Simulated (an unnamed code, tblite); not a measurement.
# The cluster SiB₂: rung by rung

Aim: run the singlet of the cluster SiB₂ at one geometry on many levels, and compare frontier levels, spin and run time.

The runs use the unnamed code, Gaussian basis; as each input shows.

Levels to be run: GFN1-xTB, GFN2-xTB, PBE-D4/def2-TZVP, r2SCAN-D4/def2-TZVP, ωB97M-V/def2-TZVP, B3LYP-D4/def2-TZVP, r2SCAN0-D4/def2-TZVP, BHLYP-D4/def2-TZVP, CAM-B3LYP-D4/def2-TZVP, PBE-D4/def2-SVP, PBE0-D4/def2-SVP, HF/6-31G, B3LYP-D4/6-31G, PBE0-D4/def2-TZVPD, PBE-D4/def2-TZVPD, r2SCAN-D4/def2-TZVPD, CCSD(T)/def2-TZVPP, MP2/def2-TZVP, RPA/def2-TZVP, CCSD(T)/def2-TZVPD.

1 further run of the same task is left out (set aside as unsound or not needed). Runs told in other sessions of the task aren't counted.

## Step 1: The structure

The geometry is that of the singlet, from an earlier relaxation (r2SCAN-D4/def2-TZVP). At that level it is the lowest of the isomers that a small search found.

3 atoms, charge 0, spin multiplicity 1.

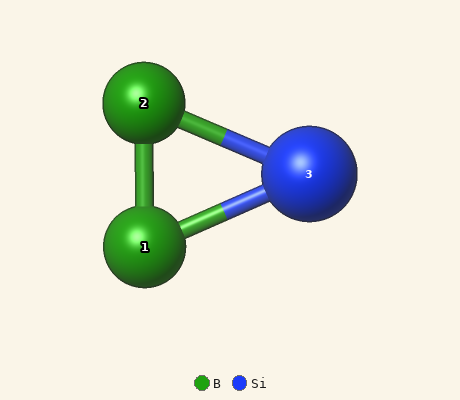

The structure; boron green, silicon blue; atoms are numbered from 1 in the order of the file.

PBE0-D4/def2-TZVP was run before; its log isn't repeated, and its numbers join the tables.

## Step 2: GFN1-xTB

Tight binding, by tblite at 300 K electronic temperature and without a spin-polarisation term:

```python
tblite.interface.Calculator('GFN1-xTB', numbers, positions, charge=0, uhf=0).singlepoint()
```

Energy -121.3128 eV, HOMO -9.01 eV, LUMO -7.84 eV.

## Step 3: GFN2-xTB

Tight binding, by tblite at 300 K electronic temperature and without a spin-polarisation term:

```python
tblite.interface.Calculator('GFN2-xTB', numbers, positions, charge=0, uhf=0).singlepoint()
```

Energy -106.4347 eV, HOMO -6.45 eV, LUMO -5.59 eV.

## Step 4: PBE-D4/def2-TZVP

start.molden holds the orbitals of an earlier run on this state, given as this run's starting guess.

The input, in.yaml:

```yaml
crystal:
  periodic: [false, false, false]
  atoms:
    - {symbol: B, position_ang: [0.028393, 0.855917, 0.415395]}
    - {symbol: B, position_ang: [-0.645680, 0.085164, -0.694117]}
    - {symbol: Si, position_ang: [0.617287, -0.941081, 0.278721]}
basis:
  gaussian: {orbitals: def2-TZVP, initial_orbitals: start.molden}
hamiltonian: {xc: pbe, dispersion: d4}
scf: {omitted_lower_state_checks: [starts]}
output: {forces: true, orbitals: {seedname: orbitals}}
```

Run with:

```console
dft run in.yaml --threads 4 --pin off --events-out ev --progress --plain --max-ram 3916MiB
```

The program printed:

```text
Functional definition: PBE
  name "PBE"
  cite "Perdew, Burke & Ernzerhof, Phys. Rev. Lett. 77, 3865 (1996) doi:10.1103/PhysRevLett.77.3865"
  parent pbe
  parameter kappa = 0.804
  parameter beta = 0.06672455060314922
  exchange = pbe_x(kappa = kappa, mu = beta*pi^2/3)
  correlation = pbe_c(beta = beta)
these checks for a lower state are left out or cut short: starts
590 factors; their error is unknown
mean field evaluation 1: about -9218.6056 eV, gradient 7.1e0 eV
mean field evaluation 2: about -9218.6590 eV, gradient 9.5e-2 eV
mean field evaluation 4: about -9218.6509 eV, gradient 7.4e-4 eV
mean field evaluation 8: about -9218.6509 eV, gradient 7.5e-6 eV
mean field -9218.65091266 eV, -338.7791724141 hartree, gradient 7.5e-6 eV, S^2 0.000000; 0 other end points of the search recorded, 0 dependent functions left out
the calculation of the forces begins
reference -9218.65094197 eV, -338.7791734913 hartree; 12, 12 occupied and 87, 87 virtual orbitals, 590 factors
Total energy: -9218.73064155 eV, -338.7821023969 hartree
Atom 0 at     0.028393     0.855917     0.415395 Å, force     0.047866     0.219800     0.152688 eV/Å
Atom 1 at    -0.645680     0.085164    -0.694117 Å, force    -0.171607    -0.031151    -0.208560 eV/Å
Atom 2 at     0.617287    -0.941081     0.278721 Å, force     0.123741    -0.188649     0.055872 eV/Å
Dipole moment:     0.138944    -0.211826     0.062737 e Å
Checks for a lower state left out: starts
```

Run time: 0.75 s. Hardware: 4 threads of Arm Neoverse N1, shared host.

From the report: HOMO -6.01 eV, LUMO -4.93 eV.

## Step 5: r2SCAN-D4/def2-TZVP

Changes to in.yaml since step 4:

```diff
@@ -8,4 +8,4 @@
   gaussian: {orbitals: def2-TZVP, initial_orbitals: start.molden}
-hamiltonian: {xc: pbe, dispersion: d4}
+hamiltonian: {xc: r2scan, dispersion: d4}
 scf: {omitted_lower_state_checks: [starts]}
-output: {forces: true, orbitals: {seedname: orbitals}}
+output: {orbitals: {seedname: orbitals}}
```

Launched as before.

The program printed:

```text
Functional definition: r2SCAN
  name "r2SCAN"
  cite "Furness, Kaplan, Ning, Perdew & Sun, J. Phys. Chem. Lett. 11, 8208 (2020) doi:10.1021/acs.jpclett.0c02405"
  cite "Furness, Kaplan, Ning, Perdew & Sun, J. Phys. Chem. Lett. 11, 9248 (2020) doi:10.1021/acs.jpclett.0c03077"
  parent r2scan
  parameter k0 = 0.174
  parameter k1 = 0.065
  parameter a1 = 4.9479
  exchange = r2scan_x(k0 = k0, k1 = k1, a1 = a1)
  correlation = r2scan_c
these checks for a lower state are left out or cut short: starts
590 factors; their error is unknown
mean field evaluation 1: about -9222.9020 eV, gradient 4.7e0 eV
mean field evaluation 2: about -9222.9200 eV, gradient 4.4e-2 eV
mean field evaluation 4: about -9222.9148 eV, gradient 2.4e-4 eV
mean field evaluation 8: about -9222.9148 eV, gradient 1.4e-5 eV
mean field -9222.91483678 eV, -338.9358687355 hartree, gradient 1.4e-5 eV, S^2 0.000000; 0 other end points of the search recorded, 0 dependent functions left out
reference -9222.91484591 eV, -338.9358690711 hartree; 12, 12 occupied and 87, 87 virtual orbitals, 590 factors
Total energy: -9222.93008435 eV, -338.9364290734 hartree
Checks for a lower state left out: starts
```

Wall time 1.5 s (4 threads of Arm Neoverse N1, shared host).

HOMO -6.16 eV, LUMO -4.87 eV.

## Step 6: ωB97M-V/def2-TZVP

Changes to in.yaml since step 5:

```diff
@@ -8,3 +8,3 @@
   gaussian: {orbitals: def2-TZVP, initial_orbitals: start.molden}
-hamiltonian: {xc: r2scan, dispersion: d4}
+hamiltonian: {xc: {name: wB97M-V}}
 scf: {omitted_lower_state_checks: [starts]}
```

Same command.

The program printed, cut to the lines that bear on the results:

```text
Functional definition: wB97M-V
  name "wB97M-V"
  cite "Mardirossian & Head-Gordon, J. Chem. Phys. 144, 214110 (2016) doi:10.1063/1.4952647"
  cite "Becke, J. Chem. Phys. 107, 8554 (1997) doi:10.1063/1.475007"
  cite "Vydrov & Van Voorhis, J. Chem. Phys. 133, 244103 (2010) doi:10.1063/1.3521275"
  # Of w^i u^j: cxij and so on, Table III.
[...]
  gx(w, u) = 1 - cx + cx01*u + cx10*w
  gss(w, u) = css00 + css04*u^4 + css10*w + css20*w^2 + css43*w^4*u^3
  gos(w, u) = cos00 + cos10*w + (cos20 + cos21*u)*w^2 + (cos60 + cos61*u)*w^6
[...]
      + integral(e_c_pw_mod_opposite_spin*gos(b97_w_opposite, b97_u_opposite)) + vv10(b, c)
[...]
590 factors; their error is unknown
144 factors; integrals over basis functions are off by at most 5.6e-5 eV
[...]
mean field -9223.48511973 eV, -338.9568262471 hartree, gradient 1.3e-5 eV, S^2 0.000000; 0 other end points of the search recorded, 0 dependent functions left out
reference -9223.48515506 eV, -338.9568275456 hartree; 12, 12 occupied and 87, 87 virtual orbitals, 590 factors
Total energy: -9223.48515506 eV, -338.9568275456 hartree
Checks for a lower state left out: starts
```

It took 2.3 s on 4 threads of Arm Neoverse N1, shared host.

HOMO -8.92 eV, LUMO -2.05 eV.

## Step 7: B3LYP-D4/def2-TZVP

Changes to in.yaml since step 6:

```diff
@@ -8,3 +8,3 @@
   gaussian: {orbitals: def2-TZVP, initial_orbitals: start.molden}
-hamiltonian: {xc: {name: wB97M-V}}
+hamiltonian: {xc: {name: B3LYP}, dispersion: d4}
 scf: {omitted_lower_state_checks: [starts]}
```

Launched as before.

The program printed, cut to the lines that bear on the results:

```text
Functional definition: B3LYP
  name "B3LYP"
  cite "Stephens, Devlin, Chabalowski & Frisch, J. Phys. Chem. 98, 11623 (1994) doi:10.1021/j100096a001"
  cite "Becke, Phys. Rev. A 38, 3098 (1988) doi:10.1103/PhysRevA.38.3098"
  cite "Lee, Yang & Parr, Phys. Rev. B 37, 785 (1988) doi:10.1103/PhysRevB.37.785"
  cite "Vosko, Wilk & Nusair, Can. J. Phys. 58, 1200 (1980) doi:10.1139/p80-159"
[...]
599 factors; their error is unknown
[...]
mean field -9225.11970179 eV, -339.0168960302 hartree, gradient 1.2e-5 eV, S^2 0.000000; 0 other end points of the search recorded, 0 dependent functions left out
reference -9225.11988664 eV, -339.0169028230 hartree; 12, 12 occupied and 87, 87 virtual orbitals, 599 factors
Total energy: -9225.25352430 eV, -339.0218139167 hartree
Checks for a lower state left out: starts
```

It took 0.75 s on 4 threads of Arm Neoverse N1, shared host.

HOMO -6.75 eV, LUMO -4.28 eV.

## Step 8: r2SCAN0-D4/def2-TZVP

Changes to in.yaml since step 7:

```diff
@@ -8,3 +8,3 @@
   gaussian: {orbitals: def2-TZVP, initial_orbitals: start.molden}
-hamiltonian: {xc: {name: B3LYP}, dispersion: d4}
+hamiltonian: {xc: {name: r2SCAN0}, dispersion: d4}
 scf: {omitted_lower_state_checks: [starts]}
```

The command is unchanged.

The program printed, cut to the lines that bear on the results:

```text
Functional definition: r2SCAN0
  name "r2SCAN0"
  cite "Bursch, Neugebauer, Ehlert & Grimme, J. Chem. Phys. 156, 134105 (2022) doi:10.1063/5.0086040"
  cite "Furness, Kaplan, Ning, Perdew & Sun, J. Phys. Chem. Lett. 11, 8208 (2020) doi:10.1021/acs.jpclett.0c02405"
  cite "Furness, Kaplan, Ning, Perdew & Sun, J. Phys. Chem. Lett. 11, 9248 (2020) doi:10.1021/acs.jpclett.0c03077"
  parent r2scan
[...]
606 factors; their error is unknown
[...]
mean field -9222.42556149 eV, -338.9178882002 hartree, gradient 2.0e-5 eV, S^2 0.000000; 0 other end points of the search recorded, 0 dependent functions left out
reference -9222.42556877 eV, -338.9178884676 hartree; 12, 12 occupied and 87, 87 virtual orbitals, 606 factors
Total energy: -9222.44481137 eV, -338.9185956204 hartree
Checks for a lower state left out: starts
```

Run time: 1.6 s. Hardware: 4 threads of Arm Neoverse N1, shared host.

Report: HOMO -7.03 eV, LUMO -4.09 eV.

## Step 9: BHLYP-D4/def2-TZVP

Changes to in.yaml since step 8:

```diff
@@ -8,3 +8,3 @@
   gaussian: {orbitals: def2-TZVP, initial_orbitals: start.molden}
-hamiltonian: {xc: {name: r2SCAN0}, dispersion: d4}
+hamiltonian: {xc: {name: BHLYP}, dispersion: d4}
 scf: {omitted_lower_state_checks: [starts]}
```

Same command.

The program printed:

```text
Functional definition: BHLYP
  name "BHLYP"
  cite "Becke, J. Chem. Phys. 98, 1372 (1993) doi:10.1063/1.464304"
  cite "Becke, Phys. Rev. A 38, 3098 (1988) doi:10.1103/PhysRevA.38.3098"
  cite "Lee, Yang & Parr, Phys. Rev. B 37, 785 (1988) doi:10.1103/PhysRevB.37.785"
  parameter a = 0.5
  exchange = (1 - a)*b88_x + a*exact_x
  correlation = lyp_c
these checks for a lower state are left out or cut short: starts
696 factors; their error is unknown
mean field evaluation 1: about -9223.2375 eV, gradient 5.8e0 eV
mean field evaluation 2: about -9223.2740 eV, gradient 8.8e-2 eV
mean field evaluation 4: about -9223.3563 eV, gradient 1.8e-3 eV
mean field evaluation 8: about -9223.3563 eV, gradient 7.5e-6 eV
mean field -9223.35631594 eV, -338.9520927953 hartree, gradient 7.5e-6 eV, S^2 0.000000; 0 other end points of the search recorded, 0 dependent functions left out
reference -9223.35644126 eV, -338.9520974006 hartree; 12, 12 occupied and 87, 87 virtual orbitals, 696 factors
Total energy: -9223.47548990 eV, -338.9564723575 hartree
Checks for a lower state left out: starts
```

It took 0.75 s on 4 threads of Arm Neoverse N1, shared host.

From the report: HOMO -7.71 eV, LUMO -3.16 eV.

## Step 10: CAM-B3LYP-D4/def2-TZVP

Changes to in.yaml since step 9:

```diff
@@ -8,3 +8,3 @@
   gaussian: {orbitals: def2-TZVP, initial_orbitals: start.molden}
-hamiltonian: {xc: {name: BHLYP}, dispersion: d4}
+hamiltonian: {xc: {name: CAM-B3LYP}, dispersion: d4}
 scf: {omitted_lower_state_checks: [starts]}
```

Launched as before.

The program printed, cut to the lines that bear on the results:

```text
Functional definition: CAM-B3LYP
  name "CAM-B3LYP"
  cite "Yanai, Tew & Handy, Chem. Phys. Lett. 393, 51 (2004) doi:10.1016/j.cplett.2004.06.011"
  cite "Iikura, Tsuneda, Yanai & Hirao, J. Chem. Phys. 115, 3540 (2001) doi:10.1063/1.1383587"
  cite "Becke, Phys. Rev. A 38, 3098 (1988) doi:10.1103/PhysRevA.38.3098"
  cite "Lee, Yang & Parr, Phys. Rev. B 37, 785 (1988) doi:10.1103/PhysRevB.37.785"
  cite "Vosko, Wilk & Nusair, Can. J. Phys. 58, 1200 (1980) doi:10.1139/p80-159"
[...]
  # Exact exchange under (alpha + beta erf(omega r))/r, Becke's under what is left of 1/r.
[...]
599 factors; their error is unknown
165 factors; integrals over basis functions are off by at most 2.5e-5 eV
[...]
mean field -9223.17661498 eV, -338.9454889069 hartree, gradient 2.6e-5 eV, S^2 0.000000; 0 other end points of the search recorded, 0 dependent functions left out
reference -9223.17670520 eV, -338.9454922224 hartree; 12, 12 occupied and 87, 87 virtual orbitals, 599 factors
Total energy: -9223.24475848 eV, -338.9479931343 hartree
Checks for a lower state left out: starts
```

It took 0.9 s on 4 threads of Arm Neoverse N1, shared host.

From the report: HOMO -8.13 eV, LUMO -3.02 eV.

## Step 11: PBE-D4/def2-SVP

Changes to in.yaml since step 10:

```diff
@@ -7,4 +7,4 @@
 basis:
-  gaussian: {orbitals: def2-TZVP, initial_orbitals: start.molden}
-hamiltonian: {xc: {name: CAM-B3LYP}, dispersion: d4}
+  gaussian: {orbitals: def2-SVP, initial_orbitals: start.molden}
+hamiltonian: {xc: pbe, dispersion: d4}
 scf: {omitted_lower_state_checks: [starts]}
```

Launched as before.

The program printed:

```text
Functional definition: PBE
  name "PBE"
  cite "Perdew, Burke & Ernzerhof, Phys. Rev. Lett. 77, 3865 (1996) doi:10.1103/PhysRevLett.77.3865"
  parent pbe
  parameter kappa = 0.804
  parameter beta = 0.06672455060314922
  exchange = pbe_x(kappa = kappa, mu = beta*pi^2/3)
  correlation = pbe_c(beta = beta)
these checks for a lower state are left out or cut short: starts
504 factors; their error is unknown
mean field evaluation 1: about -9214.4425 eV, gradient 4.6e0 eV
mean field evaluation 2: about -9214.5090 eV, gradient 7.5e-2 eV
mean field evaluation 4: about -9214.4698 eV, gradient 3.5e-4 eV
mean field evaluation 8: about -9214.4698 eV, gradient 1.4e-5 eV
mean field -9214.46983204 eV, -338.6255205353 hartree, gradient 1.4e-5 eV, S^2 0.000000; 0 other end points of the search recorded, 0 dependent functions left out
reference -9214.46985669 eV, -338.6255214413 hartree; 12, 12 occupied and 34, 34 virtual orbitals, 504 factors
Total energy: -9214.54955627 eV, -338.6284503468 hartree
Checks for a lower state left out: starts
```

It took 0.35 s on 4 threads of Arm Neoverse N1, shared host.

Report: HOMO -6.01 eV, LUMO -4.94 eV.

## Step 12: PBE0-D4/def2-SVP

Changes to in.yaml since step 11:

```diff
@@ -8,3 +8,3 @@
   gaussian: {orbitals: def2-SVP, initial_orbitals: start.molden}
-hamiltonian: {xc: pbe, dispersion: d4}
+hamiltonian: {xc: pbe0, dispersion: d4}
 scf: {omitted_lower_state_checks: [starts]}
```

Launched as before.

The program printed:

```text
Functional definition: PBE0
  name "PBE0"
  cite "Adamo & Barone, J. Chem. Phys. 110, 6158 (1999) doi:10.1063/1.478522"
  cite "Perdew, Burke & Ernzerhof, Phys. Rev. Lett. 77, 3865 (1996) doi:10.1103/PhysRevLett.77.3865"
  parent pbe
  parameter a = 0.25
  parameter kappa = 0.804
  parameter beta = 0.06672455060314922
  exchange = (1 - a)*pbe_x(kappa = kappa, mu = beta*pi^2/3) + a*exact_x
  correlation = pbe_c(beta = beta)
these checks for a lower state are left out or cut short: starts
454 factors; integrals over basis functions are off by at most 1.0e-3 eV
mean field evaluation 1: about -9214.9962 eV, gradient 2.6e0 eV
mean field evaluation 2: about -9215.0183 eV, gradient 1.9e-2 eV
mean field evaluation 4: about -9215.0168 eV, gradient 2.4e-5 eV
mean field -9215.01683712 eV, -338.6456226012 hartree, gradient 5.4e-5 eV, S^2 0.000000; 0 other end points of the search recorded, 0 dependent functions left out
reference -9215.01685575 eV, -338.6456232860 hartree; 12, 12 occupied and 34, 34 virtual orbitals, 454 factors
Total energy: -9215.08280741 eV, -338.6480469647 hartree
Checks for a lower state left out: starts
```

Run time: 0.35 s. Hardware: 4 threads of Arm Neoverse N1, shared host.

From the report: HOMO -6.96 eV, LUMO -4.17 eV.

## Step 13: HF/6-31G

Changes to in.yaml since step 12:

```diff
@@ -7,4 +7,4 @@
 basis:
-  gaussian: {orbitals: def2-SVP, initial_orbitals: start.molden}
-hamiltonian: {xc: pbe0, dispersion: d4}
+  gaussian: {orbitals: 6-31G}
+hamiltonian: {xc: hf}
 scf: {omitted_lower_state_checks: [starts]}
```

Same command.

The program printed:

```text
Functional definition: HF
  name "HF"
  cite "Fock, Z. Phys. 61, 126 (1930) doi:10.1007/BF01340294"
  parent pbe
  exchange = exact_x
  correlation = 0
these checks for a lower state are left out or cut short: starts
392 factors; integrals over basis functions are off by at most 1.4e-4 eV
mean field evaluation 1: about -9196.3153 eV, gradient 7.8e0 eV
mean field evaluation 2: about -9196.3250 eV, gradient 7.8e0 eV
mean field evaluation 4: about -9196.8834 eV, gradient 1.4e0 eV
mean field evaluation 8: about -9196.9407 eV, gradient 2.9e-1 eV
mean field -9196.94700596 eV, -337.9815685544 hartree, gradient 1.4e-5 eV, S^2 0.000000; 0 other end points of the search recorded, 0 dependent functions left out
reference -9196.94700596 eV, -337.9815685544 hartree; 12, 12 occupied and 19, 19 virtual orbitals, 392 factors
Total energy: -9196.94700596 eV, -337.9815685544 hartree
Checks for a lower state left out: starts
```

Wall time 0.15 s (4 threads of Arm Neoverse N1, shared host).

Report: HOMO -8.58 eV, LUMO -0.55 eV.

## Step 14: B3LYP-D4/6-31G

Changes to in.yaml since step 13:

```diff
@@ -8,3 +8,3 @@
   gaussian: {orbitals: 6-31G}
-hamiltonian: {xc: hf}
+hamiltonian: {xc: {name: B3LYP}, dispersion: d4}
 scf: {omitted_lower_state_checks: [starts]}
```

The command is unchanged.

The program printed, cut to the lines that bear on the results:

```text
Functional definition: B3LYP
  name "B3LYP"
  cite "Stephens, Devlin, Chabalowski & Frisch, J. Phys. Chem. 98, 11623 (1994) doi:10.1021/j100096a001"
  cite "Becke, Phys. Rev. A 38, 3098 (1988) doi:10.1103/PhysRevA.38.3098"
  cite "Lee, Yang & Parr, Phys. Rev. B 37, 785 (1988) doi:10.1103/PhysRevB.37.785"
  cite "Vosko, Wilk & Nusair, Can. J. Phys. 58, 1200 (1980) doi:10.1139/p80-159"
[...]
392 factors; integrals over basis functions are off by at most 1.4e-4 eV
[...]
mean field -9223.01545885 eV, -338.9395665284 hartree, gradient 4.8e-5 eV, S^2 0.000000; 0 other end points of the search recorded, 0 dependent functions left out
reference -9223.01565543 eV, -338.9395737526 hartree; 12, 12 occupied and 19, 19 virtual orbitals, 392 factors
Total energy: -9223.14929310 eV, -338.9444848463 hartree
Checks for a lower state left out: starts
```

Wall time 0.3 s (4 threads of Arm Neoverse N1, shared host).

From the report: HOMO -6.55 eV, LUMO -4.11 eV.

## Step 15: PBE0-D4/def2-TZVPD

Changes to in.yaml since step 14:

```diff
@@ -7,4 +7,4 @@
 basis:
-  gaussian: {orbitals: 6-31G}
-hamiltonian: {xc: {name: B3LYP}, dispersion: d4}
+  gaussian: {orbitals: def2-TZVPD, initial_orbitals: start.molden}
+hamiltonian: {xc: pbe0, dispersion: d4}
 scf: {omitted_lower_state_checks: [starts]}
```

Launched as before.

The program printed:

```text
Functional definition: PBE0
  name "PBE0"
  cite "Adamo & Barone, J. Chem. Phys. 110, 6158 (1999) doi:10.1063/1.478522"
  cite "Perdew, Burke & Ernzerhof, Phys. Rev. Lett. 77, 3865 (1996) doi:10.1103/PhysRevLett.77.3865"
  parent pbe
  parameter a = 0.25
  parameter kappa = 0.804
  parameter beta = 0.06672455060314922
  exchange = (1 - a)*pbe_x(kappa = kappa, mu = beta*pi^2/3) + a*exact_x
  correlation = pbe_c(beta = beta)
these checks for a lower state are left out or cut short: starts
626 factors; their error is unknown
mean field evaluation 1: about -9219.1693 eV, gradient 2.4e0 eV
mean field evaluation 2: about -9219.1756 eV, gradient 1.1e-2 eV
mean field evaluation 4: about -9219.1860 eV, gradient 2.3e-5 eV
mean field -9219.18598674 eV, -338.7988360240 hartree, gradient 4.5e-5 eV, S^2 0.000000; 0 other end points of the search recorded, 0 dependent functions left out
reference -9219.18601179 eV, -338.7988369447 hartree; 12, 12 occupied and 105, 105 virtual orbitals, 626 factors
Total energy: -9219.25196345 eV, -338.8012606234 hartree
Checks for a lower state left out: starts
```

It took 0.9 s on 4 threads of Arm Neoverse N1, shared host.

HOMO -6.93 eV, LUMO -4.13 eV.

## Step 16: PBE-D4/def2-TZVPD

Changes to in.yaml since step 15:

```diff
@@ -8,3 +8,3 @@
   gaussian: {orbitals: def2-TZVPD, initial_orbitals: start.molden}
-hamiltonian: {xc: pbe0, dispersion: d4}
+hamiltonian: {xc: pbe, dispersion: d4}
 scf: {omitted_lower_state_checks: [starts]}
```

Same command.

The program printed:

```text
Functional definition: PBE
  name "PBE"
  cite "Perdew, Burke & Ernzerhof, Phys. Rev. Lett. 77, 3865 (1996) doi:10.1103/PhysRevLett.77.3865"
  parent pbe
  parameter kappa = 0.804
  parameter beta = 0.06672455060314922
  exchange = pbe_x(kappa = kappa, mu = beta*pi^2/3)
  correlation = pbe_c(beta = beta)
these checks for a lower state are left out or cut short: starts
605 factors; their error is unknown
mean field evaluation 1: about -9218.6025 eV, gradient 7.7e0 eV
mean field evaluation 2: about -9218.6634 eV, gradient 1.1e-1 eV
mean field evaluation 4: about -9218.6583 eV, gradient 9.3e-4 eV
mean field evaluation 8: about -9218.6583 eV, gradient 1.0e-5 eV
mean field -9218.65833815 eV, -338.7794452958 hartree, gradient 1.0e-5 eV, S^2 0.000000; 0 other end points of the search recorded, 0 dependent functions left out
reference -9218.65837200 eV, -338.7794465398 hartree; 12, 12 occupied and 105, 105 virtual orbitals, 605 factors
Total energy: -9218.73807158 eV, -338.7823754453 hartree
Checks for a lower state left out: starts
```

It took 0.95 s on 4 threads of Arm Neoverse N1, shared host.

Report: HOMO -6.02 eV, LUMO -4.93 eV.

[end of part 1 of 2]
